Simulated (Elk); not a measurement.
## How Si2Mo absorbs and reflects light

Aim: the dielectric function of Si2Mo, and the optical constants that follow from it. The cell comes from an older database entry, whose edges can differ from later determinations, mostly by under a per cent.

Program: Elk 11.2.3 (patched build). Level of theory: DFT, PBE, all-electron APW+lo, Dirac cores, scalar-relativistic bands, independent-particle optical response without local fields. Results are calculated unless marked as measured.

The database entry behind the starting cell is an old determination (1927), so it need not match the best structure at ambient conditions.

### Step 1. The starting structure

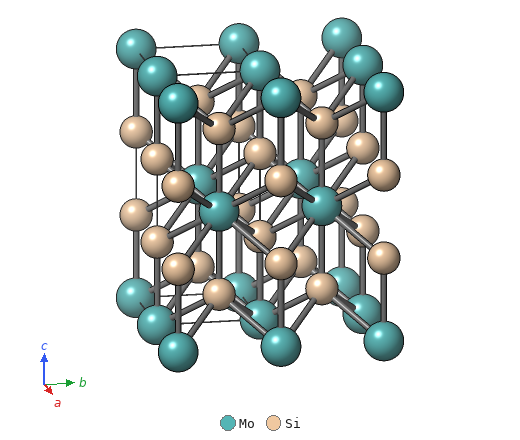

The cell as given, slightly off an axis (molybdenum teal, silicon light orange). 2×2×1 cells are drawn. This picture shows the conventional cell, with its axes. Some periodic images of atoms are drawn too.

### Step 2. Ground state

First the ground state: is it a metal or has it a gap?

This step: DFT, PBE, all-electron APW+lo, Dirac cores, scalar-relativistic bands, ground state (Elk 11.2.3 (patched build)).

Contents of elk.in:

```
tasks
  0
  120

xctype
  20

nempty
  10

lorbcnd
  .true.

rgkmax
  7.0

swidth
  0.0018375

maxscl
  100

epsengy
  1e-05

sppath
  './'

avec
  -3.023561799401 3.023561799401 7.427568532842
  3.023561799401 -3.023561799401 7.427568532842
  3.023561799401 3.023561799401 -7.427568532842

atoms
  2
  'Mo.in'
  1
  0.000000000000 0.000000000000 0.000000000000   0.000 0.000 0.000
  'Si.in'
  2
  0.667000000000 0.667000000000 0.000000000000   0.000 0.000 0.000
  0.333000000000 0.333000000000 0.000000000000   0.000 0.000 0.000

ngridk
  18 18 18
```

On the command line:

```
OMP_NUM_THREADS=4 elk
```

Numbers of over 12 decimals in the logs are rounded to 6 here.

The program printed:

```text
┌─────────────────────────┐
│ Elk code version 11.2.3 │
└─────────────────────────┘

All units are atomic (Hartree, Bohr, etc.)

┌─────────────────────────────────────────────────┐
│ Ground-state run starting from atomic densities │
└─────────────────────────────────────────────────┘

Lattice vectors :
  -3.023561799       3.023561799       7.427568533
   3.023561799      -3.023561799       7.427568533
   3.023561799       3.023561799      -7.427568533

Reciprocal lattice vectors :
  0.1548276418E-18   1.039037024      0.4229638057
   1.039037024      0.1548276418E-18  0.4229638057
   1.039037024       1.039037024     -0.1238055185E-16

Unit cell volume      :    271.6091262
Brillouin zone volume :   0.9132617041

Muffin-tin inner radius fraction :   0.1000000000E-01

Nuclei treated as point charges

Species : 1 (Mo)
 parameters loaded from : Mo.in
 name : molybdenum
 nuclear charge    :   -42.00000000
 electronic charge :    42.00000000
 atomic mass :    174887.9214
 muffin-tin radius :    2.600000000
 number of radial points in muffin-tin :   1193
 inner part over the whole radius :   0.9897744308E-02
 number on inner part of muffin-tin    :    848
 approximate nuclear radius :   0.8334154960E-04
 number of mesh points to nuclear radius :    419
 atomic positions (lattice), magnetic fields (Cartesian) :
  1 :   0.00000000  0.00000000  0.00000000    0.00000000  0.00000000  0.00000000

Species : 2 (Si)
 parameters loaded from : Si.in
 name : silicon
 nuclear charge    :   -14.00000000
 electronic charge :    14.00000000
 atomic mass :    51196.73458
 muffin-tin radius :    2.200000000
 number of radial points in muffin-tin :    793
 inner part over the whole radius :   0.9899632250E-02
 number on inner part of muffin-tin    :    553
 approximate nuclear radius :   0.5963282101E-04
 number of mesh points to nuclear radius :    246
 atomic positions (lattice), magnetic fields (Cartesian) :
  1 :  -0.33300000 -0.33300000  0.00000000    0.00000000  0.00000000  0.00000000
  2 :   0.33300000  0.33300000  0.00000000    0.00000000  0.00000000  0.00000000

Total number of atoms per unit cell :    3
Total muffin-tin volume :    162.8266528
 ratio of muffin-tin to unit cell volume :   0.5994888873

Spin treatment :
 spin-unpolarised

Number of Bravais lattice symmetries :   16
Number of crystal symmetries         :   16
Crystal has inversion symmetry
Real symmetric eigensolver will be used

k-point grid :     18    18    18
k-point offset :    0.000000000       0.000000000       0.000000000
k-point set is reduced with full crystal symmetry group
Total number of k-points :      480

Muffin-tin radius times maximum |G+k| :    7.000000000
 using average radius
Maximum |G+k| for APW functions       :    3.000000000
Maximum (1/2)|G+k|²                   :    4.500000000
Maximum |G| for potential and density :    12.00000000
Constant for pseudocharge density :    8
 order of it for each species :   15  15
 order of it for pair densities of each species (exact exchange by exxq0 0: 15) :   12   8
Radial integration step length :    1

G-vector grid sizes :     35    35    35
Number of G-vectors :     8009

Maximum angular momentum used for
 APW functions            :    8
 outer part of muffin-tin :    6
 inner part of muffin-tin :    2

Total nuclear charge    :   -70.00000000
Total core charge       :    48.00000000
Total valence charge    :    22.00000000
Total excess charge     :    0.000000000
Total electronic charge :    70.00000000

Effective Wigner radius, rₛ :   0.9748083405

Number of empty states         :     30
Total number of valence states :     42
Total number of core states    :     48

Conduction state local-orbitals added automatically
Third-order local-orbitals added for an l without core states : F
Total number of local-orbitals :    173

Exchange-correlation functional :     20     0     0
 Perdew-Burke-Ernzerhof, Phys. Rev. Lett. 77, 3865 (1996)
 gradient requirement :    1
 generalised gradient approximation (GGA)

Smearing type :    3
 Fermi-Dirac
Smearing width :   0.1837500000E-02
Effective electronic temperature (K) :    580.2366081

Mixing type :    3
 Broyden mixing, J. Phys. A: Math. Gen. 17, L317 (1984)

Kohn-Sham potential initialised from atomic data

┌──────────────────────────────┐
│ Self-consistent loop started │
└──────────────────────────────┘

┌─────────────────┐
│ Loop number : 1 │
└─────────────────┘

Energies :
 Fermi                       :     0.320837
 sum of occupied eigenvalues :     -2721.3894300021
 electron kinetic            :      4775.2136039461
 core electron kinetic       :      4673.2411662709
 Coulomb                     :     -9240.1237184125
 Coulomb potential           :     -7286.4408494859
 nuclear-nuclear             :     -610.29521135551
 electron-nuclear            :     -9988.7831444908
 Hartree                     :      1358.9546374338
 Madelung                    :     -5596.9032936696
 xc potential                :     -210.16218446240
 exchange                    :     -162.14265767727
 correlation                 :     -3.363365
 electron entropic           :    -0.14642975837622E-03
 total energy                :     -4630.4162832322

Density of states at Fermi energy :    12.28977828
 (states/Hartree/unit cell)

Estimated indirect band gap :   0.1139410743E-02
 from k-point 388 to k-point 464
Estimated direct band gap   :   0.9656307345E-02
 at k-point 463

Charges :
 core                        :    48.00000000
 valence                     :    22.00000000
 interstitial                :    4.756887485
 muffin-tins (core leakage)
  species : 1 (Mo)
   atom 1                    :    40.23748407     (  0.7709225258E-08)
  species : 2 (Si)
   atom 1                    :    12.50281422     (  0.1421072557E-02)
   atom 2                    :    12.50281422     (  0.1421072557E-02)
 total in muffin-tins        :    65.24311252
 total calculated charge     :    69.99698182
 total charge                :    70.00000000
 error                       :   0.3018175596E-02

┌─────────────────┐
│ Loop number : 2 │
└─────────────────┘

Energies :
 Fermi                       :     0.321370
 sum of occupied eigenvalues :     -2721.4271010225
 electron kinetic            :      4775.1534111094
 core electron kinetic       :      4673.0907589556
 Coulomb                     :     -9240.2683981048
 Coulomb potential           :     -7286.2310318271
 nuclear-nuclear             :     -610.29521135551
 electron-nuclear            :     -9989.2937751916
 Hartree                     :      1359.3205884423
 Madelung                    :     -5597.1528821912
 xc potential                :     -210.34948030471
 exchange                    :     -162.15297774706
 correlation                 :     -3.363468
 electron entropic           :    -0.13879712470525E-03
 total energy                :     -4630.6315716362

Density of states at Fermi energy :    11.60851861
 (states/Hartree/unit cell)

Estimated indirect band gap :   0.8111003371E-03
 from k-point 464 to k-point 442
Estimated direct band gap   :   0.6353124819E-02
 at k-point 464

Charges :
 core                        :    48.00000000
 valence                     :    22.00000000
 interstitial                :    4.748997019
 muffin-tins (core leakage)
  species : 1 (Mo)
   atom 1                    :    40.26038177     (  0.6772509664E-08)
  species : 2 (Si)
   atom 1                    :    12.49531061     (  0.1420948950E-02)
   atom 2                    :    12.49531061     (  0.1420948950E-02)
 total in muffin-tins        :    65.25100298
 total calculated charge     :    69.99698421
 total charge                :    70.00000000
 error                       :   0.3015788539E-02

RMS change in Kohn-Sham potential (target) :   0.5174542989     (  0.1000000000E-05)
Absolute change in total energy (target)   :   0.2152884040     (  0.1000000000E-04)

[... 13 loops left out ...]

┌──────────────────┐
│ Loop number : 16 │
└──────────────────┘

Energies :
 Fermi                       :     0.440146
 sum of occupied eigenvalues :     -2715.2632548047
 electron kinetic            :      4780.1986572560
 core electron kinetic       :      4672.9568153396
 Coulomb                     :     -9244.0672414284
 Coulomb potential           :     -7279.7745378083
 nuclear-nuclear             :     -610.29521135551
 electron-nuclear            :     -10003.647970333
 Hartree                     :      1369.8759402603
 Madelung                    :     -5604.1799725243
 xc potential                :     -215.68737425243
 exchange                    :     -162.47896311185
 correlation                 :     -3.364382
 electron entropic           :    -0.71618777144228E-04
 total energy                :     -4629.7120008723

Density of states at Fermi energy :    6.050025708
 (states/Hartree/unit cell)

Estimated indirect band gap :   0.1541514584E-02
 from k-point 459 to k-point 448
Estimated direct band gap   :   0.6720996608E-02
 at k-point 474

Charges :
 core                        :    48.00000000
 valence                     :    22.00000000
 interstitial                :    4.476516772
 muffin-tins (core leakage)
  species : 1 (Mo)
   atom 1                    :    40.85727291     ( -0.1641684122E-07)
  species : 2 (Si)
   atom 1                    :    12.33310516     (  0.1353515136E-02)
   atom 2                    :    12.33310516     (  0.1353515136E-02)
 total in muffin-tins        :    65.52348323
 total calculated charge     :    69.99716335
 total charge                :    70.00000000
 error                       :   0.2836645617E-02

RMS change in Kohn-Sham potential (target) :   0.6445066533E-07 (  0.1000000000E-05)
Absolute change in total energy (target)   :   0.8348842130E-05 (  0.1000000000E-04)

Convergence targets achieved

┌──────────────────┐
│ Loop number : 17 │
└──────────────────┘

Energies :
 Fermi                       :     0.440146
 sum of occupied eigenvalues :     -2715.2632551591
 electron kinetic            :      4780.1986582480
 core electron kinetic       :      4672.9568162174
 Coulomb                     :     -9244.0672425781
 Coulomb potential           :     -7279.7745378126
 nuclear-nuclear             :     -610.29521135551
 electron-nuclear            :     -10003.647972739
 Hartree                     :      1369.8759415162
 Madelung                    :     -5604.1799736718
 xc potential                :     -215.68737559455
 exchange                    :     -162.47896315119
 correlation                 :     -3.364382
 electron entropic           :    -0.71618779062953E-04
 total energy                :     -4629.7120010697

Density of states at Fermi energy :    6.050026050
 (states/Hartree/unit cell)

Estimated indirect band gap :   0.1541512324E-02
 from k-point 459 to k-point 448
Estimated direct band gap   :   0.6720998311E-02
 at k-point 474

Charges :
 core                        :    48.00000000
 valence                     :    22.00000000
 interstitial                :    4.476516751
 muffin-tins (core leakage)
  species : 1 (Mo)
   atom 1                    :    40.85727301     ( -0.1641896930E-07)
  species : 2 (Si)
   atom 1                    :    12.33310512     (  0.1353515137E-02)
   atom 2                    :    12.33310512     (  0.1353515137E-02)
 total in muffin-tins        :    65.52348325
 total calculated charge     :    69.99716335
 total charge                :    70.00000000
 error                       :   0.2836645595E-02

┌──────────────────────────────┐
│ Self-consistent loop stopped │
└──────────────────────────────┘

Warning : core states of species 2 leak from the muffin-tin :   0.1353515137E-02

Wrote STATE.OUT
```

It took 84 s on 4 threads of Arm Neoverse V1, shared host; peak memory 0.23 GiB; 5.4 min of CPU time.

This step gave:

- total energy: -4630 Ha
- Fermi energy: 11.98 eV
- DOS at the Fermi level: 0.2223 states/eV/cell

There are states at the Fermi level within the smearing, so the occupations stay smeared and the carriers get a Drude term.

### Step 3. Independent particles

The spectrum is a sum over vertical transitions between filled and empty bands at the fixed density, so many empty bands are needed.

This step: DFT, PBE, all-electron APW+lo, Dirac cores, scalar-relativistic bands, independent-particle optical response without local fields (Elk 11.2.3 (patched build)).

Edit elk.in of step 2 so:

```diff
@@ -1,4 +1,10 @@
 tasks
-  0
-  120
+  121
+
+optcomp
+  1 1
+  3 3
+
+intraband
+  .true.
 
@@ -17,9 +23,7 @@
 swidth
-  0.0018375
+  0.0055124
 
-maxscl
-  100
-
-epsengy
-  1e-05
+wplot
+  400 100 0
+  0.0 0.51449
```

On the command line:

```
OMP_NUM_THREADS=4 elk
```

The program printed:

```text
┌─────────────────────────────────┐
│ Elk code version 11.2.3 started │
└─────────────────────────────────┘

Info(readinput): the functional depends on the density's gradient
 muffin-tin radial points multiplied by    2.00000
 (not where nrmtscf is given)

┌────────────────────┐
│ Current task : 121 │
└────────────────────┘

Info(dielectric):
 dielectric tensor written to EPSILON_ij.OUT
 optical conductivity written to SIGMA_ij.OUT
 plasma frequency written to PLASMA_ij.OUT
 for components
  i = 1, j = 1
  i = 3, j = 3

┌──────────────────┐
│ Elk code stopped │
└──────────────────┘
```

Wall time 17 s (4 threads); peak memory 0.04 GiB.

This step gave:

```
Drude plasma energy, first axis : 2.375 eV
```

Sum at mesh points, not converged in k. Table of Im ε by photon energy; read off at these points:

```
photon energy (eV)  E ∥ x  E ∥ z
               1.0   4.97   4.70
               2.0   6.38   16.5
               2.6   14.3   39.1
               3.0   15.7   34.5
               4.0   30.4   21.1
               5.0   20.7   13.8
               5.7   23.1   17.8
               6.0   21.6   18.9
               7.0   11.9   15.6
               8.0   6.18   6.58
               9.0   4.12   3.63
              10.0   2.47   2.07
              11.0   1.63   1.23
              12.0   1.39  0.884
              13.0  0.941  0.678
```

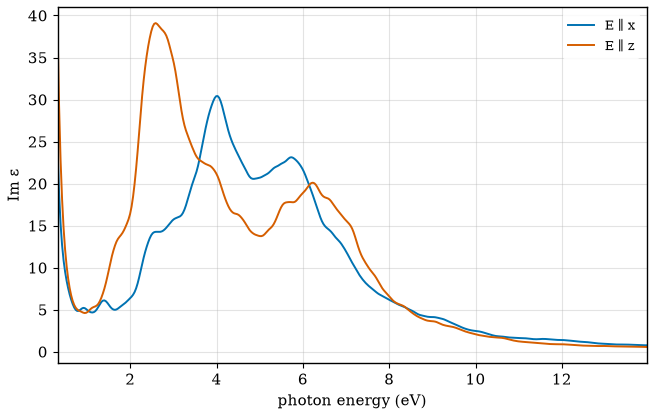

Im ε, plotted against photon energy.

Values under 1 per cm are given as 1; sum at mesh points, not converged in k. The absorption coefficient by photon energy:

```
photon energy (eV)  E ∥ x (1/cm)  E ∥ z (1/cm)
              1.01         62550         52500
              2.00         1.4e5         2.8e5
              3.01         5.0e5         1.2e6
              3.99         1.3e6         1.3e6
              5.00         1.5e6         1.3e6
              5.98         2.3e6         1.8e6
              7.00         2.5e6         2.6e6
              8.01         2.4e6         2.6e6
              8.99         2.3e6         2.4e6
             10.01         2.3e6         2.4e6
             10.99         2.1e6         2.2e6
             12.01         2.1e6         2.1e6
             12.98         2.0e6         1.9e6
```

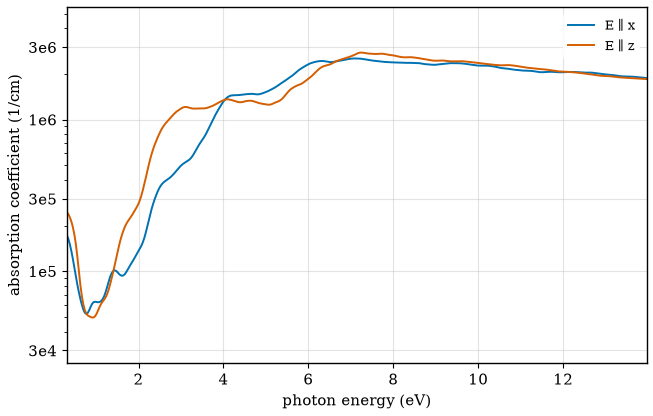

Absorption coefficient, plotted against photon energy.

Sum at mesh points, not converged in k. Table of reflectivity at normal incidence by photon energy; read off at these points:

```
photon energy (eV)  E ∥ x (%)  E ∥ z (%)
               1.0       37.1       41.9
               2.0       43.4       52.8
               3.0       47.2       60.3
               4.0       56.3       55.2
               5.0       52.1       45.6
               6.0       61.1       52.6
               7.0       66.0       63.5
               8.0       67.2       72.6
               9.0       66.1       72.9
              10.0       70.3       76.4
              10.4       72.1       76.2
              11.0       69.4       78.5
              12.0       65.9       76.8
              13.0       68.7       74.9
```

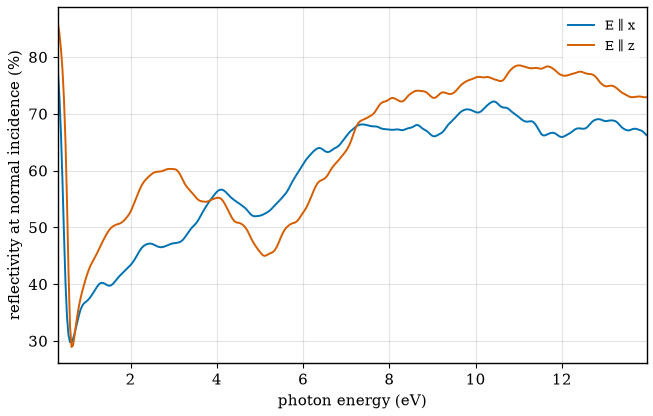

Reflectivity at normal incidence against photon energy.

The loss function −Im 1/ε at q → 0 has structure finer than the step of the table below, so its rows give means over 1 eV, whole bins alone (the curve runs from 0.315 to 14.0 eV). Peaks (eV: height): E ∥ x 0.5: 0.106; E ∥ z 0.6: 0.120, 5.0: 0.0719.

Sum at mesh points, not converged in k. Loss function −Im 1/ε at q → 0 against energy loss; means over each step:

```
energy loss (eV)   E ∥ x   E ∥ z
               1  0.0298  0.0274
               2  0.0136  0.0127
               3  0.0227  0.0297
               4  0.0306  0.0501
               5  0.0461  0.0662
               6  0.0439  0.0527
               7  0.0512  0.0474
               8  0.0647  0.0494
               9  0.0796  0.0600
              10  0.0851  0.0670
              11   0.114  0.0765
              12   0.149  0.0978
              13   0.170   0.136
```

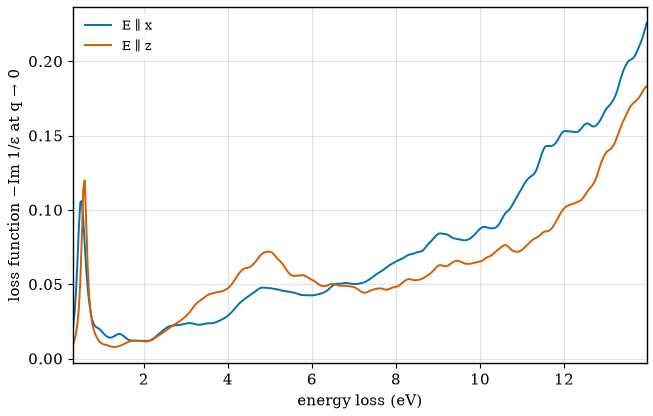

Loss function −Im 1/ε at q → 0, plotted against energy loss.

Optical constants at common wavelengths, from n + ik = √ε:

```
wavelength (nm)   n x    k x  R (%) x   1/α x   n z    k z  R (%) z   1/α z
           1064  4.23  0.560     38.9  151 nm  4.96  0.538     44.6  157 nm
            532  5.07  1.142     46.9   37 nm  6.33  2.624     58.2   16 nm
            450  4.81  1.495     46.6   24 nm  5.19  3.681     60.0  9.7 nm
            365  5.02  1.919     49.7   15 nm  3.61  3.435     56.3  8.5 nm
            308  4.62  3.291     56.4  7.4 nm  3.15  3.304     55.2  7.4 nm
            248  3.45  2.997     52.1  6.6 nm  2.77  2.485     45.7  7.9 nm
            193  2.12  3.706     63.9  4.1 nm  2.69  3.490     58.3  4.4 nm
```

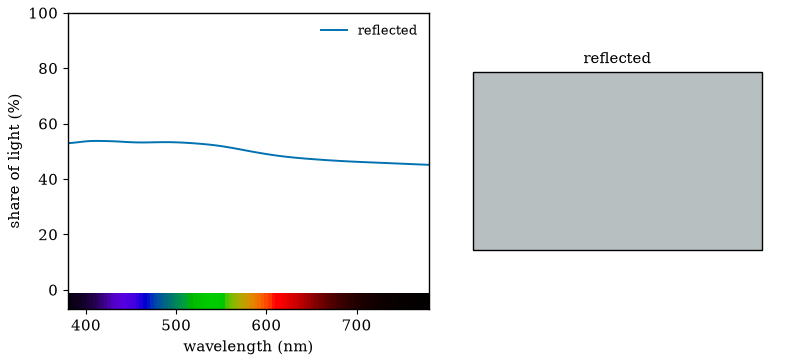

Light reflected across the visible range, with the colour that it makes of daylight (sRGB).

In reflection the computed colour is light grey: x = 0.304, y = 0.326, luminous reflectivity 51 %.

### Step 4. What came out

```json
{"Drude plasma energy, first axis": "2.37 eV"}
```

**Reading.** At this level (PBE, independent particles) Si2Mo is a semimetal or has a tiny gap, with few carriers whose number hangs on mesh and smearing, and a Drude plasma energy of 2.4 eV along x and 3.1 eV along z. The mesh is too coarse to trust the carriers' weight, the reflectivity or the colour to better than tens of per cent. Along x the bare Drude plasma energy is 2.4 eV; Re ε first rises through zero at 0.48 eV, far lower, because interband transitions screen the carriers. Im ε is 9.7 there, so the loss peak at that energy is weak. In reflection the computed colour is light grey: x = 0.304, y = 0.326, luminous reflectivity 51 %. The carriers' damping of 0.15 eV is typed, not computed; at 0.8 eV the carriers give 33 % of Im ε along the first axis; the rest comes from the sum over bands, which at low energy also holds close bands and the noise of the mesh. The sum runs over mesh points 0.15 Å⁻¹ apart with no interpolation, so peaks are partly noise of the mesh, and the Drude plasma energy, a sum over the Fermi surface, isn't converged.

[Machine, clock and banner lines and Python warnings are left out of the logs.]

[Logs are printed without paths, hosts, clocks, repeated set-up lines and the standing remarks that a program may print on its own settings, such as how far it seeks lower states.]

[Hosts, paths, dates, database ids (printed as entryN), source tags and the programs' standing remarks are cut or masked in the printed files.]
